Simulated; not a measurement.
# Lattice vibrations of HfN along high-symmetry lines

HfN, cubic, space group Fm3̄m (No. 225), a = 4.468 Å. The plot shows phonons computed with LDA by linear response on a 4 × 4 × 4 mesh of wavevectors (a plane-wave cutoff of 420 eV and 16 × 16 × 16 k-points), at the computed lattice constants. Acoustic and optical branches have colours of their own. The density of states is smoothed a little.

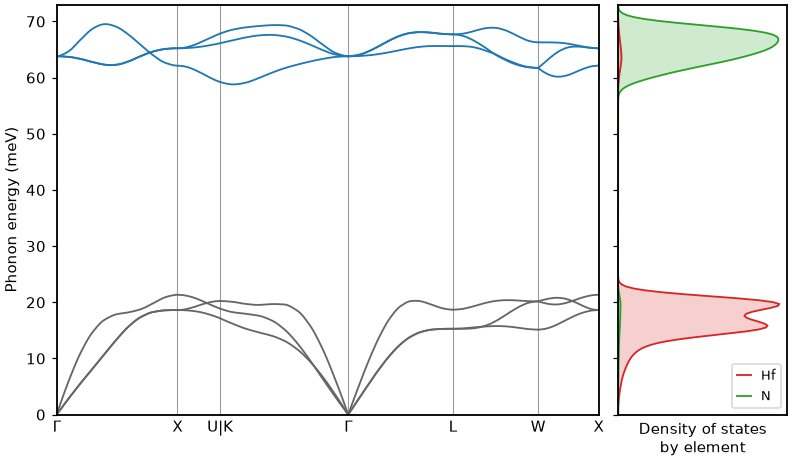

**How many atoms does the primitive cell hold, judging by the number of branches?** Two: there are 6 branches, three for each atom.

**What do the slopes of the acoustic branches at Γ tell?** The slopes of the acoustic branches next to Γ give speeds of sound towards X of 3.1 km/s for the two transverse waves and 6.5 km/s for the longitudinal one.

**What is the highest frequency on the path, in meV and in cm⁻¹?** 69.5 meV, which is 561 cm⁻¹.

**What is the widest gap in the spectrum on these lines?** It runs from 21.3 to 58.8 meV, with three branches below it.

Under the gap Hf carries nearly 100 % of the kinetic energy, over it N carries nearly 100 %.

Run time: 3.7 min on 8 threads of Arm Neoverse V2, shared host (DFPT phonons, LDA, HfN, 2 atoms, k-mesh 16×16×16, cutoff 420 eV, q-mesh 4×4×4).
